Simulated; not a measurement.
# Counting the atoms in a cell of TiPbO₃

TiPbO₃ (space group P4mm, No. 99), a = 3.843 Å and c = 4.484 Å. Cell and atoms were relaxed with r²SCAN.

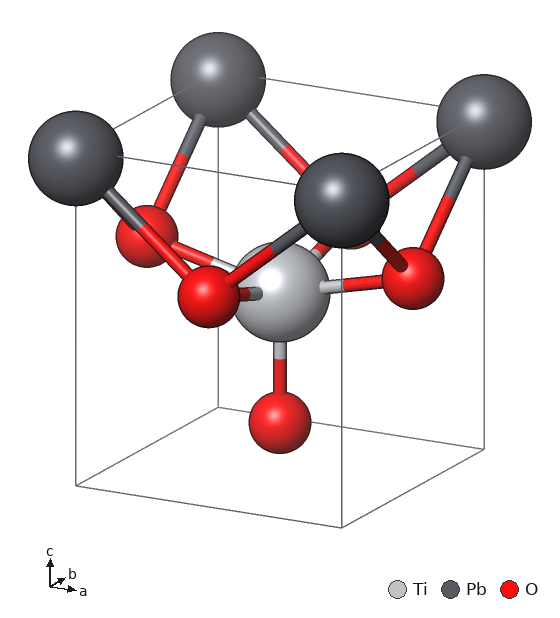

The picture shows more atoms than one cell owns: a corner is shared by eight cells, an edge by four and a face by two. That gives:

| element | place | drawn | share of each | atoms |
| --- | --- | --- | --- | --- |
| Ti | inside | 1 | 1 | 1 |
| Pb | on an edge | 4 | 1/4 | 1 |
| O | on a face | 4 | 1/2 | 2 |
| O | inside | 1 | 1 | 1 |

So the cell holds 1 Ti, 1 Pb and 3 O, which is one formula unit of TiPbO₃.

Its volume is 66.22 Å³ and the atoms in it weigh 303.06 u, so the density is 303.06 × 1.6605 / 66.22 = 7.60 g/cm³.

The relaxed cell's volume is 5.0 % larger than the measured one.

Measured cost: 30 s on 4 threads of Arm Neoverse V2, shared host (cell relaxation, r2SCAN, TiPbO3, 5 atoms, k-mesh 7×7×7, cutoff 500 eV).
